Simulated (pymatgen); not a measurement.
# Cu₃As₂O₈: powder lines when the lattice is scaled

Cu₃As₂O₈, triclinic, space group P1̄ (No. 2), a = 5.047 Å, b = 5.450 Å, c = 6.360 Å, α = 70.7°, β = 86.5° and γ = 68.4° (computed by DFT). Kinematic patterns for Cu Kα radiation (1.5418 Å), computed for this cell and for copies with all axes scaled by −2.0 % and +1.0 %.

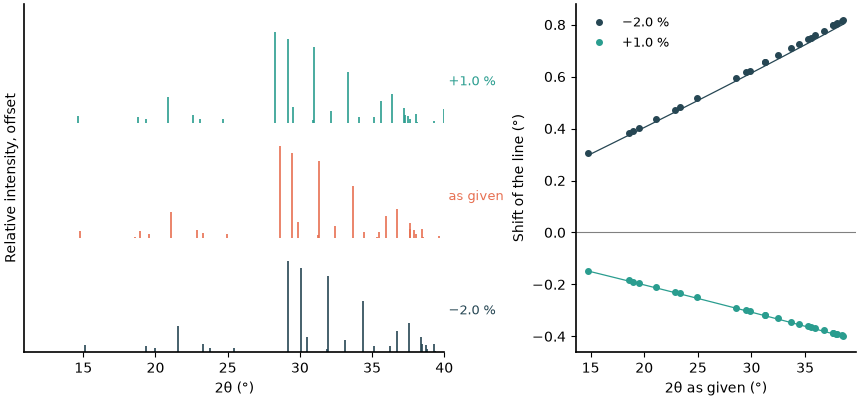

When every axis shrinks by 2.0 %, (001) at 14.80° moves by 0.30° and (122) at 38.54° by 0.82°. Differentiating Bragg's law gives Δ(2θ) = −2 tan θ · Δd/d (the curves on the right), so the same strain shifts lines at high angles most. That's why lattice constants are best taken from them. Whether Cu₃As₂O₈ takes this structure at room conditions isn't tested here.

Measured cost of the runs behind these results (pymatgen, X-ray powder pattern, Cu3As2O8): 3 runs, 1.4 s each, on 1 thread of Arm Neoverse V1, shared host.
